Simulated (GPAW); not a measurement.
Two runs on SiC (F-43m).

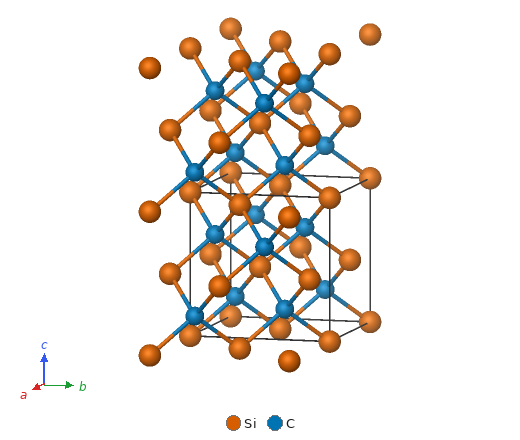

The structure (silicon orange, carbon blue). Bonds to atoms that aren't drawn are left out. 2×1×2 conventional cells are drawn. Some periodic images of atoms are drawn too.

The structure is cubic, space group F-43m (No. 216). Conventional cell: a = 4.358 Å, b = 4.358 Å, c = 4.358 Å, α = 90.00°, β = 90.00°, γ = 90.00°. Si has 4 C at 1.89 Å nearest. Nearest to C lie 4 Si at 1.89 Å. Farther neighbours are not listed.

```xyz
2
Lattice="0.0000 2.1790 2.1790 2.1790 0.0000 2.1790 2.1790 2.1790 0.0000" Properties=species:S:1:pos:R:3 pbc="T T T"
Si    0.0000    0.0000    0.0000
C     1.0895    1.0895    1.0895
```

The cell and positions come from the Crystallography Open Database and are kept as given unless a step says otherwise.

The first (GPAW, G0W0 on PBE, PAW, 6×6×6 mesh, 108 bands, screening to 175 eV, Godby-Needs plasmon pole) moved the gap on the mesh from 1.35 eV to 2.17 eV.

What gap does the second give (GPAW, G0W0 with rALDA vertex on PBE, PAW, 6×6×6 mesh, 50 bands, screening to 105 eV, Godby-Needs plasmon pole)?

2.18 eV, that is +0.01 eV from the first. 

These stock PAW sets were not made for GW.

In the G0W0 with rALDA vertex run levels were corrected at 2 k points alone, so a gap called «on the mesh» is the least over those, and an edge elsewhere would be missed.

Wall times in the study that this comes from, which may hold more runs than are used here (GPAW, PBE, SiC, 2 atoms, k-mesh 6×6×6, cutoff 600 eV), all on 8 MPI ranks of Intel Xeon at 2.50GHz (Skylake/Cascade Lake), shared host:

| run | bands | screening cutoff | frequencies | wall time |
| --- | --- | --- | --- | --- |
| states at fixed density | 118 | – | – | 10 s |
| GW | 108 | 175 eV | plasmon pole | 3.7 min |
| GW | 50 | 105 eV | plasmon pole | 59 s |

Each time is that of one step. Some steps read the files of earlier runs, which need not all be listed here.

[Paths, hosts, dates, memory and timing lines, banners, echoed tables and standing remarks are left out of the program output.]

[Logs are printed without paths, hosts, clocks, repeated set-up lines and the standing remarks that a program may print on its own settings, such as how far it seeks lower states.]

[Runs of the session that timed out or met a known fault of the program may be left out.]

[Hosts, paths, dates, database ids (printed as entryN), source tags and the programs' standing remarks are cut or masked in the printed files.]
